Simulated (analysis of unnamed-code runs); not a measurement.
# A hopping polaron: hole on F in LiNbF₆

In LiNbF₆ (R3̄) one electron was removed, and the hole traps itself on an F atom with the lattice distorted round it. The picture follows the energy (PBEsol+U, 64 atoms) while all atoms move in a straight line from the structure with the hole on one atom to that with it on another, 3.1 Å away, keeping the lowest state found at each point.

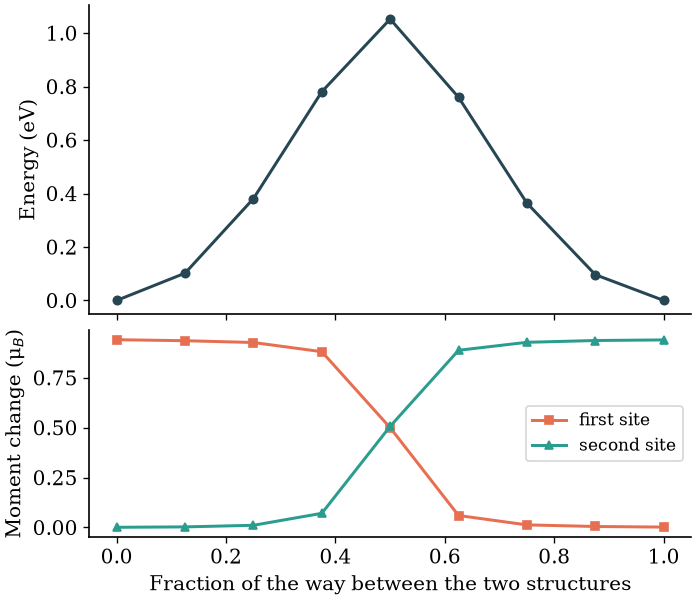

The energy rises to 1.05 eV halfway, and both ends are alike. At the start the hole sits on the first F atom, whose moment differs from that in the host by 0.94 μB; at the end it sits on the second. At the top both atoms share it (0.50 and 0.51 μB). The straight line between the structures isn't the lowest path, and only a few of its points were run, so this is a rough figure for the barrier. Both the trapping and the barrier depend on the U that was chosen. A hole shared by two neighbouring anions wasn't compared. The host's structure is taken as given; whether LiNbF₆ has it at room conditions isn't tested.

Values given without a source come from calculations.

Wall times in the study that this comes from, which may hold more runs than are used here (LiNbF6, 64 atoms, k-mesh 1×1×1, cutoff 420 eV), all on 8 threads of Arm Neoverse N1, shared host:

| run | level | charge | runs | wall time |
| --- | --- | --- | --- | --- |
| relaxation of atoms | PBEsol+U | 0 | 1 | 30 s |
| relaxation of atoms | PBEsol+U, spin-polarised | +1 | 2 | 12 to 14 min each |
| SCF, from a saved state | PBEsol+U, spin-polarised | +1 | 10 | 40 s to 2.7 min each |
| SCF | PBEsol+U, spin-polarised | +1 | 1 | 45 s |

Each time is that of one step. Some steps read the files of earlier runs, which need not all be listed here.
